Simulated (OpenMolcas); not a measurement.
# A workflow on C3H3 (propargyl radical)

Wanted: the energy (ROHF/ANO-R0), then the excited states (CASSCF(5,5)/ANO-R2), then the vertical excitations (CASSCF(5,5)/ANO-R2), then the vertical excitations (MC-PDFT[tLSDA](5,5)/ANO-R2) of C3H3 (propargyl radical). 

Program for the calculation: OpenMolcas 26.06.

**Experimental background.**

Propargyl radical, C₃H₃: measured properties of the free and matrix-isolated molecule

Propargyl, H₂C–C≡CH, is a planar, resonance-stabilized radical whose unpaired electron is shared between the CH₂ carbon and the terminal acetylenic carbon. Its nearly linear carbon chain makes it a near-prolate top with one large and two small, nearly equal rotational constants.

For the gas-phase ground vibrational state, a combined fit to laboratory and interstellar rotational lines gives B = 9523.6746 ± 0.0041 MHz and C = 9206.8776 ± 0.0041 MHz (3σ) [1]. Earlier high-resolution infrared work gave A = 9.60847 ± 0.00018 cm⁻¹ and (B+C)/2 = 0.312386 ± 0.000012 cm⁻¹ (1σ), as quoted in [2]; the latter agrees with the rotational fit within its uncertainty.

The rotational fit also shows hyperfine coupling at both ends of the chain. The Fermi contact constants are −54.20 ± 0.12 MHz for the two equivalent methylenic hydrogens and −36.322 ± 0.025 MHz for the acetylenic one [1]. The dipolar components are T_aa = 17.400 ± 0.026 and T_bb = −17.220 ± 0.038 MHz for the acetylenic hydrogen, and T_aa = −14.122 ± 0.020 MHz for the methylenic ones (all 3σ) [1].

The dipole moment is small: Stark spectra in superfluid helium droplets, fitted with a rotational temperature of 0.37 K, give −0.150 ± 0.005 D, the magnitude being measured and the sign taken from ab initio calculation [2]. The equal magnitude adopted from earlier work in [1] appears to be the same determination.

The acetylenic C–H stretch has its band origin at 3322.292 ± 0.010 cm⁻¹ in the gas phase, quoted from earlier work, and at 3322.15 ± 0.01 cm⁻¹ in helium droplets [2]. In an argon matrix at 4 K, a band at 3309 cm⁻¹ is assigned to propargyl formed by pyrolysis of 2-cyclopentenone [4]; its lower position is probably a matrix shift. Earlier rare-gas matrix work also identified bands at 484 and 686 cm⁻¹ [2]. A harmonic calculation should place the C–H stretch roughly 130 cm⁻¹ above the observed fundamental.

The adiabatic ionization energy is 8.70 eV, from a strong band in the mass-selected threshold photoelectron spectrum of pyrolysis products, assigned with the help of a Franck–Condon simulation [3].

Sources

[1] "Detection of the propargyl radical at lambda 3 mm" (2021, arXiv:2112.05370)
[2] "Free Radicals in Superfluid Liquid Helium Nanodroplets: A Pyrolysis Source for the Production of Propargyl Radical" (2006, arXiv:physics/0608086)
[3] "Decomposition of Picolyl Radicals at High Temperature: A Mass Selective Threshold Photoelectron Spectroscopy Study" (2019, doi:10.1002/chem.201903937)
[4] "Thermal Decomposition of 2-Cyclopentenone" (2024, doi:10.1021/acs.jpca.4c05532)

This is context; the session makes no direct comparison.

### Step 1. The structure to begin with

The species is C3H3 (6 atoms), meant as a doublet with charge 0. As SMILES, `[CH]=C=C`. Geometry: relaxed at PBE0-D4/def2-TZVP.

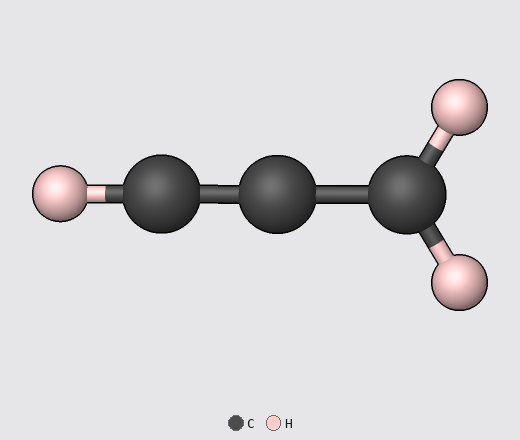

The structure, seen from a chosen angle (carbon dark grey, hydrogen pink).

### Step 2. A single-point energy at ROHF/ANO-R0 (sfX2C) (run 1)

mol.xyz reads:

```xyz
6

C     -1.297370    -0.372050    -0.660670
C     -0.243330    -0.069800    -0.124030
C      0.933680     0.267820     0.475340
H     -2.216040    -0.635710    -1.128070
H      1.865050     0.234380    -0.075790
H      0.958010     0.575350     1.513210
```

step1.input reads:

```
* C3H3 Hartree-Fock

&GATEWAY
 Coord = mol.xyz
 Basis = ANO-R0
 Group = NoSym

&SEWARD

&SCF
 UHF
 Spin = 2
 PrOrbitals = 1 1

&RASSCF
 FileOrb = $Project.UnaOrb
 Spin = 2
 Nactel = 1 0 0
 Inactive = 10
 Ras2 = 1
 OutOrbitals = Canonical
 OrbListing = Nothing
```

Command:

```
$ export MOLCAS_MEM=1860
$ pymolcas step1.input > step1.log
```

The program printed, cut to the lines that bear on the results:

```text
--- Start Module: gateway ---
[...]
--- Stop Module: gateway /rc=_RC_ALL_IS_WELL_ ---
[...]
      Basis functions           18
[...]
--- Start Module: scf ---
[...]
       Convergence after  17 Iterations
[...]
::    Total SCF energy                               -114.9248928862
[...]
      Total spin, S                                     0.6361445970
[...]
--- Stop Module: scf /rc=_RC_ALL_IS_WELL_ ---
[...]
--- Start Module: rasscf ---
[...]
      Number of active orbitals                  1
[...]
      Spin quantum number                      0.5
[...]
      Active orbitals                            1
[...]
      Number of CSFs                             1
[...]
      Number of root(s) required                 1
[...]
      Convergence after 14 iterations
[...]
      printout of CI-coefficients larger than  0.05 for root  1
      energy=    -114.904623
      conf/sym  1     Coeff  Weight
             1  u   1.00000 1.00000
      Natural orbitals and occupation numbers for root  1
      sym 1:   1.000000
      ************************************************************************************************************************
      *                                                    Final results                                                     *
[...]
::    RASSCF root number  1 Total energy:   -114.90462303
[...]
      Total electronic charge=   21.000000
      Total            charge=   -0.000000
[...]
      Dipole Moment (debye):
      Origin of the operator (angstrom)=   -0.1710   -0.0490   -0.0871
                   X= -1.6317E-01               Y= -4.7096E-02               Z= -8.2477E-02           Total=  1.8880E-01
      Quadrupole Moment (debye*angstrom):
[...]
--- Stop Module: rasscf /rc=_RC_ALL_IS_WELL_ ---
[...]
```

Wall time 5.1 s (1 thread of Arm Neoverse N1, shared host); peak memory 0.37 GiB.

### Step 3. The excited states at CASSCF(5,5)/ANO-R2 (sfX2C, RICD fitting, 6 states averaged) (run 2)

mol.xyz is that of step 2.

step2.inp reads:

```
&GATEWAY
  Coord = mol.xyz
  Basis = ANO-R0
  Group = NoSym

&SEWARD

&RASSCF
  FileOrb = $CurrDir/step1.RasOrb
  Alter = 4
  1 4 9
  1 5 10
  1 12 16
  1 13 17
  Spin = 2
  Nactel = 5 0 0
  Inactive = 8
  Ras2 = 5
  CIRoot = 6 6 1
  OrbListing = Nothing
>>> COPY $Project.RunFile RUNFIL1
>>> COPY $Project.RasOrb INPORB

&GATEWAY
  Coord = mol.xyz
  Basis = ANO-R2
  Group = NoSym
  RICD

&SEWARD
>>> COPY $Project.RunFile RUNFIL2

&EXPBAS

&RASSCF
  FileOrb = $Project.ExpOrb
  Spin = 2
  Nactel = 5 0 0
  Inactive = 8
  Ras2 = 5
  CIRoot = 6 6 1
  OrbListing = Nothing
  OrbAppear = Compact
```

Command:

```
$ export MOLCAS_MEM=1860
$ pymolcas step2.inp > step2.log
```

The program printed, cut to the lines that bear on the results:

```text
--- Start Module: gateway ---
[...]
      Basis functions           18
[...]
      Number of active orbitals                  5
[...]
      Spin quantum number                      0.5
[...]
      Active orbitals                            5
[...]
      Number of CSFs                            75
[...]
      Number of root(s) required                 6
[...]
      Convergence after 73 iterations
[...]
      printout of CI-coefficients larger than  0.05 for root  1
      energy=    -114.984433
      conf/sym  11111     Coeff  Weight
             1  22u00  -0.93423 0.87278
             3  u2200  -0.15549 0.02418
             5  2200u   0.08632 0.00745
             9  u2d0u   0.17002 0.02891
            19  u2u0d   0.08909 0.00794
            20  uu2d0  -0.05530 0.00306
[...]
      Natural orbitals and occupation numbers for root  1
      sym 1:   1.925679   1.928536   1.000522   0.071440   0.073823
      Natural orbitals and occupation numbers for root  2
      sym 1:   1.959672   1.021446   1.850558   0.065240   0.103084
      Natural orbitals and occupation numbers for root  3
      sym 1:   1.187979   1.879776   1.510624   0.120314   0.301306
[...]
::    RASSCF root number  1 Total energy:   -114.98443339
::    RASSCF root number  2 Total energy:   -114.81018158
[...]
      Basis functions          141
[...]
      Convergence after 12 iterations
[...]
      Natural orbitals and occupation numbers for root  3
      sym 1:   1.197911   1.898389   1.525359   0.101666   0.276676
      Natural orbitals and occupation numbers for root  4
      sym 1:   1.816334   1.942047   0.240277   0.978417   0.022925
      Natural orbitals and occupation numbers for root  5
      sym 1:   1.899098   1.044023   1.037961   0.956020   0.062898
      Natural orbitals and occupation numbers for root  6
      sym 1:   1.747838   1.567449   0.732982   0.431792   0.519938
      ************************************************************************************************************************
      *                                                    Final results                                                     *
[...]
::    RASSCF root number  3 Total energy:   -115.22877817
::    RASSCF root number  4 Total energy:   -115.17346108
::    RASSCF root number  5 Total energy:   -115.15700296
::    RASSCF root number  6 Total energy:   -115.09308155
[...]
      Total electronic charge=   21.000000
      Total            charge=   -0.000000
[...]
```

Wall time 44 s (1 thread of Arm Neoverse N1, shared host); peak memory 0.37 GiB.

The roots found:

```csv
excited state,energy (eV)
1,3.986
2,4.203
3,5.708
4,6.156
5,7.896
```

(Continued in part 2 of 2.)
